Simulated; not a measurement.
The system is CaGdAlO4, space group I4mm.

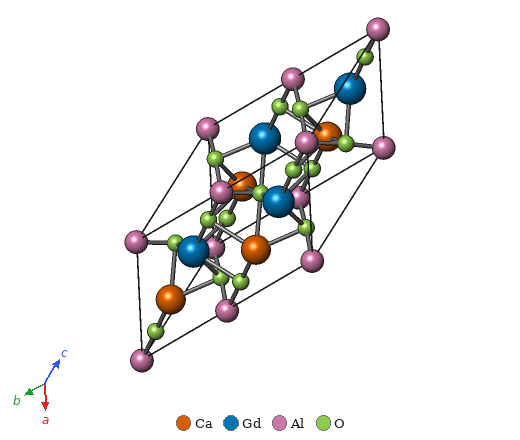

The structure (calcium orange, gadolinium blue, aluminium pink, oxygen green). Some periodic images of atoms are drawn too.

```cif
data_structure
_symmetry_space_group_name_H-M 'P 1'
_symmetry_Int_Tables_number 1
_cell_length_a 6.5291
_cell_length_b 13.0581
_cell_length_c 6.5291
_cell_angle_alpha 147.126
_cell_angle_beta 147.126
_cell_angle_gamma 47.178
_cell_volume 163.38
loop_
_atom_site_label
_atom_site_type_symbol
_atom_site_fract_x
_atom_site_fract_y
_atom_site_fract_z
_atom_site_occupancy
Ca1 Ca 0.64287 0.32144 0.00000 1
Ca2 Ca 0.64287 0.82144 0.00000 1
Gd3 Gd 0.35780 0.17890 0.00000 1
Gd4 Gd 0.35780 0.67890 0.00000 1
Al5 Al 0.00562 0.00281 0.00000 1
Al6 Al 0.00562 0.50281 0.00000 1
O7 O 0.83284 0.41642 0.00000 1
O8 O 0.83284 0.91642 0.00000 1
O9 O 0.16886 0.08443 0.00000 1
O10 O 0.16886 0.58443 0.00000 1
O11 O 0.49600 0.49800 0.50000 1
O12 O 0.49600 0.99800 0.50000 1
O13 O 0.99600 0.24800 0.50000 1
O14 O 0.99600 0.74800 0.50000 1
```

Computed with an electronic-structure code: LDA with U = 7.8 eV on Gd f; plane-wave spin-polarised DFT, collinear, default PAW files, self-consistent single point. Run with cutoff 420 eV, 12×6×12 k-mesh, Fermi-Dirac occupations, smearing width 0.02 eV, search for lower states off, initial order antiferro q=(0,1/2,0) +-, supercell matrix ([1, 0, 0], [0, 2, 0], [0, 0, 1]), start orbitals atoms, PAW set soft 2, starting moments on Gd, summing to 0 μB. Functional: LDA with U = 7.8 eV on Gd f. The cell is a computed entry of a database, at its computed volume; whether it is the phase that this substance takes at low temperature was not checked, so the results belong to this structure alone. The program's own search for lower states was off in the run that this rests on. The 4f shell is half filled, so it carries no orbital moment to first order.

Q: Give the site moment at this level of theory.

By Hund's rule a half-filled 4f shell holds seven parallel spins, so Gd carries about 7 μB. Opposed moments of equal size cancel, so the cell has no net moment. Symmetry leaves 7 kinds of site among the 14 atoms, and equivalent atoms carry values of equal size. Of the site moment by atom, the largest in size is 6.85 μB, on Gd3.

Site moment by atom:

```csv
atom,site moment (μB)
Ca1,0.00
Ca2,0.00
Gd3,6.85
Gd4,-6.85
Al5,0.00
Al6,0.00
O7,0.00
O8,0.00
O9,-0.01
O10,0.01
O11,0.00
O12,0.00
O13,-0.01
O14,0.01
```

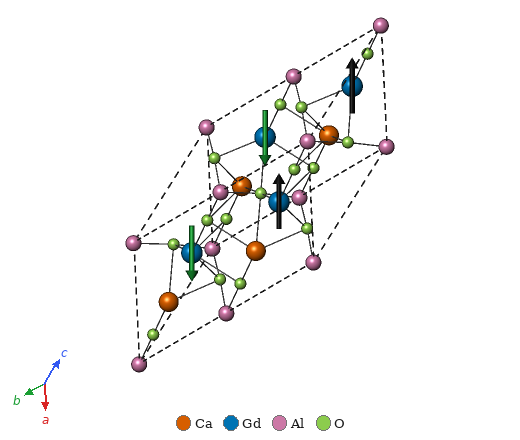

Site moment as arrows, the longest 6.85 μB. Up and down stand for the sign. Arrows give size and sign along the axis of quantisation, drawn up and down the page. The two directions have two colours.

Run time: 2 min on 4 threads of Arm Neoverse V1, shared host (SCF, LDA+U, spin-polarised, CaGdAlO4, 14 atoms, k-mesh 12×6×12, cutoff 420 eV).

[Logs and program files are shortened in this print: banners, set-up blocks, solver, clock and traceback lines can be left out without a mark of their own.]

[Logs are printed without paths, hosts, clocks, repeated set-up lines and the standing remarks that a program may print on its own settings, such as how far it seeks lower states.]

[Hosts, paths, dates, database ids (printed as entryN), source tags and the programs' standing remarks are cut or masked in the printed files.]

[Where a cell is said to come from a database of computed structures, the database is the Materials Project.]
